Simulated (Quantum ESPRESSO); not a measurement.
**CaF2 (Fluorite): a worked LO-TO splitting**

Wanted: the LO mode of CaF2 (Fluorite) from the TO mode and the field response.

Program: Quantum ESPRESSO 8.0 development, patched. Level of theory: DFT LDA, scalar-relativistic, plane waves, PseudoDojo norm-conserving pseudopotentials. Results are calculated unless marked as measured.

## (1) The relaxed structure

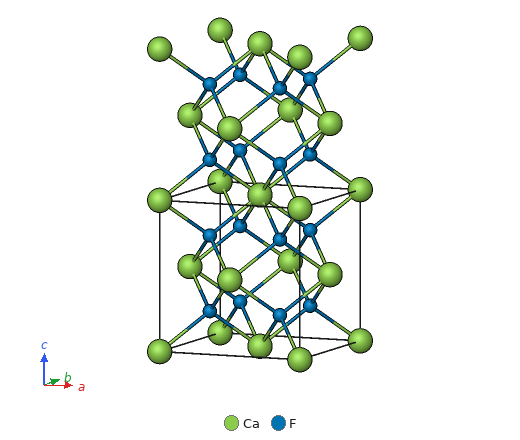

Start, viewed slightly off an axis; calcium green, fluorine blue. 1×1×2 cells are drawn. This picture shows the conventional cell, with its axes. Some periodic images of atoms are drawn too.

Structure file:

```
CELL_PARAMETERS angstrom
-2.66021 0.00000 2.66021
0.00000 2.66021 2.66021
-2.66021 2.66021 0.00000
ATOMIC_POSITIONS crystal
Ca 0.00000 0.00000 0.00000
F 0.75000 0.75000 0.75000
F 0.25000 0.25000 0.25000
```

This is the cell after its relaxation at this level of theory, not the database cell from which that began.

## (2) What the response run gave

A linear-response run on the relaxed cell, with the response to an electric field; only its zone-centre results are used. Cutoff 84 Ry, k mesh 8×8×8.

What it wrote:

```text
[banners, grids, parts of the stress and lines that vanish by symmetry left out]
Program PHONON v.8.0dev
     Dynamical matrices for q-points given in input
     (   1q-points):
[...]
Exchange-correlation= PW
                           (   1   4   0   0   0   0   0)
[...]
kinetic-energy cut-off    =      84.0000  Ry
     charge density cut-off    =     336.0000  Ry
     convergence threshold     =      1.0E-18
[...]
Exchange-correlation= PW
                           (   1   4   0   0   0   0   0)
[...]
q = (   0.0000000   0.0000000   0.0000000 )
     49 Sym.Ops. (with q -> -q+G )
     G cutoff =  860.3386  (  26469 G-vectors)     FFT grid: ( 45, 45, 45)
     number of k points=    29
[...]
Mode symmetry, O_h (m-3m)  point group:
[...]
Dielectric constant
[...]
End of electric fields calculation
          Dielectric constant in cartesian axis
          (       2.364848831      -0.000000000      -0.000000000 )
          (      -0.000000000       2.364848831       0.000000000 )
          (      -0.000000000       0.000000000       2.364848831 )
          Effective charges (d Force / dE) in cartesian axis without acoustic sum rule applied (asr)
           atom    1  Ca    Mean Z*:        2.38209
      Ex  (        2.38209       -0.00000       -0.00000 )
      Ey  (       -0.00000        2.38209       -0.00000 )
      Ez  (        0.00000       -0.00000        2.38209 )
           atom    2  F     Mean Z*:       -1.19098
      Ex  (       -1.19098       -0.00000       -0.00000 )
      Ey  (       -0.00000       -1.19098        0.00000 )
      Ez  (       -0.00000        0.00000       -1.19098 )
           atom    3  F     Mean Z*:       -1.19098
      Ex  (       -1.19098        0.00000       -0.00000 )
      Ey  (       -0.00000       -1.19098        0.00000 )
      Ez  (       -0.00000        0.00000       -1.19098 )
          Effective charges Sum: Mean:        0.00013
[...]
Effective charges (d Force / dE) in cartesian axis with asr applied:
           atom    1  Ca    Mean Z*:        2.38204
[...]
atom    2  F     Mean Z*:       -1.19102
[...]
atom    3  F     Mean Z*:       -1.19102
[...]
Dielectric constant from finite-differences
          (       2.364818512       0.000000000       0.000000000 )
          (       0.000000000       2.364818512      -0.000000000 )
          (       0.000000000       0.000000000       2.364818512 )
[...]
(      -0.000000000      -0.000000000       0.000000000 )
          (       0.000000000       0.000000000       0.000000000 )
[...]
(      -0.000000000      -0.000000000       0.000000000 )
          (       0.115718304       0.000000000       0.000000000 )
          (       0.000000000       0.115718304      -0.000000000 )
          (       0.115718304       0.000000000      -0.000000000 )
          (      -0.000000000      -0.000000000      -0.000000000 )
[...]
Representation #   1 modes #   1   2   3
[...]
End of self-consistent calculation
     Convergence has been achieved
     Representation #   2 modes #   4   5   6
[...]
End of self-consistent calculation
     Convergence has been achieved
     Representation #   3 modes #   7   8   9
[...]
End of self-consistent calculation
     Convergence has been achieved
[...]
Dielectric constant in cartesian axis
          (       2.364848831      -0.000000000      -0.000000000 )
          (      -0.000000000       2.364848831       0.000000000 )
          (      -0.000000000       0.000000000       2.364848831 )
          Effective charges (d Force / dE) in cartesian axis without acoustic sum rule applied (asr)
           atom    1  Ca    Mean Z*:        2.38209
      Ex  (        2.38209       -0.00000       -0.00000 )
      Ey  (       -0.00000        2.38209       -0.00000 )
      Ez  (        0.00000       -0.00000        2.38209 )
           atom    2  F     Mean Z*:       -1.19098
      Ex  (       -1.19098       -0.00000       -0.00000 )
      Ey  (       -0.00000       -1.19098        0.00000 )
      Ez  (       -0.00000        0.00000       -1.19098 )
           atom    3  F     Mean Z*:       -1.19098
      Ex  (       -1.19098        0.00000       -0.00000 )
      Ey  (       -0.00000       -1.19098        0.00000 )
      Ez  (       -0.00000        0.00000       -1.19098 )
          Effective charges Sum: Mean:        0.00013
[...]
Effective charges (d Force / dE) in cartesian axis with asr applied:
           atom    1  Ca    Mean Z*:        2.38204
[...]
atom    2  F     Mean Z*:       -1.19102
[...]
atom    3  F     Mean Z*:       -1.19102
[...]
q = (    0.000000000   0.000000000   0.000000000 )
[...]
freq (    1) =      -0.052825 [THz] =      -1.762061 [cm-1]
     freq (    2) =      -0.052825 [THz] =      -1.762061 [cm-1]
     freq (    3) =      -0.052825 [THz] =      -1.762061 [cm-1]
     freq (    4) =       8.358746 [THz] =     278.817749 [cm-1]
     freq (    5) =       8.358746 [THz] =     278.817749 [cm-1]
     freq (    6) =       8.358746 [THz] =     278.817749 [cm-1]
     freq (    7) =      10.180175 [THz] =     339.574072 [cm-1]
     freq (    8) =      10.180175 [THz] =     339.574072 [cm-1]
     freq (    9) =      10.180175 [THz] =     339.574072 [cm-1]
[...]
Mode symmetry, O_h (m-3m)  point group:
     freq (   1-   3) =         -1.8  [cm-1]   --> T_1u G_15  G_4- I
     freq (   4-   6) =        278.8  [cm-1]   --> T_1u G_15  G_4- I
     freq (   7-   9) =        339.6  [cm-1]   --> T_2g G_25' G_5+ R

   JOB DONE.
```

```csv
quantity,value
cell volume Ω (Å³),37.651
mass of Ca (u),40.078
mass of F (u),18.998
"Born charge of Ca, raw (e)",2.382
"Born charge of F, raw (e)",-1.191
ε∞,2.365
ω(TO) after the sum rule (cm⁻¹),278.8
```

## (3) The calculation

The charges must sum to zero over the cell; taking off their mean, 0.000 e, leaves Z* = 2.382 e on Ca. In the polar mode Ca moves against the two F, so the reduced mass is μ = 40.08 × 38.00 / 78.07 = 19.505 u.

A longitudinal wave builds up a field that adds to the restoring force: ω(LO)² = ω(TO)² + 4π Z*² / (μ Ω ε∞), in Hartree atomic units. With μ = 35555 electron masses and Ω = 254.08 bohr³ the second term is 3.3377e-06 Ha², or 160774 cm⁻² (1 Ha = 219474.6 cm⁻¹).

So ω(LO) = √(77741 + 160774) = 488.4 cm⁻¹, and by the Lyddane-Sachs-Teller relation ε₀ = ε∞ (ω(LO)/ω(TO))² = 7.26.

## (4) Check against the program

The analysis program adds the same non-analytic term to the full matrix, here for q along (1 0 0).

What it wrote:

```text
[banners, grids, parts of the stress and lines that vanish by symmetry left out]
[banner, memory and clock lines left out]
Program DYNMAT v.8.0dev

     Reading Dynamical Matrix from file g.dyn
     ...Force constants read
     ...epsilon and Z* read
     ...Raman cross sections read

     Polarizability (A^3 units)
     multiply by 0.687309 for Clausius-Mossotti correction (not under assume_isolated = 'mt')
         4.089337   -0.000000   -0.000000
        -0.000000    4.089337    0.000000
        -0.000000    0.000000    4.089337

     IR activities are in (D/A)^2/amu units
     Raman activities are in A^4/amu units
     multiply Raman by 0.223156 for Clausius-Mossotti correction (not under assume_isolated = 'mt')

# mode   [cm-1]    [THz]      IR          Raman   depol.fact
    1     -0.00   -0.0000    0.0000         0.0000    0.4757
    2     -0.00   -0.0000    0.0000         0.0000    0.5272
[...]
8    339.58   10.1804    0.0000         0.9490    0.7500
    9    488.37   14.6411    6.7116         0.0000    0.7431

[end of the log left out, with the tail of the file of modes that dynmat.x writes under the same name]
```

ε₀ comes from the program's run without a direction of q.

```csv
quantity,by hand,program
ω(LO) (cm⁻¹),488.4,488.4
ε₀,7.26,7.26
```

## (5) Summary of results

```json
{
  "TO mode": "278.8 cm⁻¹",
  "LO mode": "488.4 cm⁻¹",
  "static dielectric constant": "7.255"
}
```

What this shows: The LO mode of CaF2 (Fluorite) lies at 488 cm⁻¹, 210 cm⁻¹ above the TO mode; the formula meets the program within 0.1 cm⁻¹, as it must for a cubic crystal with one polar mode. ω(LO)² − ω(TO)² goes with Z*²/ε∞: an error of 5 % in ε∞ would move the LO mode by 7.9 cm⁻¹, and semilocal functionals tend to overestimate ε∞. These are harmonic values at zero temperature, at the volume of this functional, for the structure held cubic; stability elsewhere in the zone is no part of this calculation.

Wall times in the study that this comes from, which may hold more runs than are used here (LDA, CaF2, 3 atoms, k-mesh 8×8×8, cutoff 84 Ry), on shared hosts:

| program | run | hardware | runs | wall time |
| --- | --- | --- | --- | --- |
| Quantum ESPRESSO's pw.x | SCF | 4 MPI ranks of Arm Neoverse V2 | 1 | 11 s |
| Quantum ESPRESSO's ph.x | phonons by linear response | 4 MPI ranks of Arm Neoverse V2 | 1 | 9 min |
| Quantum ESPRESSO's dynmat.x | zone-centre modes, IR and Raman | 1 thread of Arm Neoverse V2 | 2 | 0.45 to 0.5 s each |

Each time is that of one step. Some steps read the files of earlier runs, which need not all be listed here.

[Host names and launcher messages were left out of these logs when they were recorded.]

[Logs are printed without paths, hosts, clocks, repeated set-up lines and the standing remarks that a program may print on its own settings, such as how far it seeks lower states.]

[Hosts, paths, dates, database ids (printed as entryN), source tags and the programs' standing remarks are cut or masked in the printed files.]
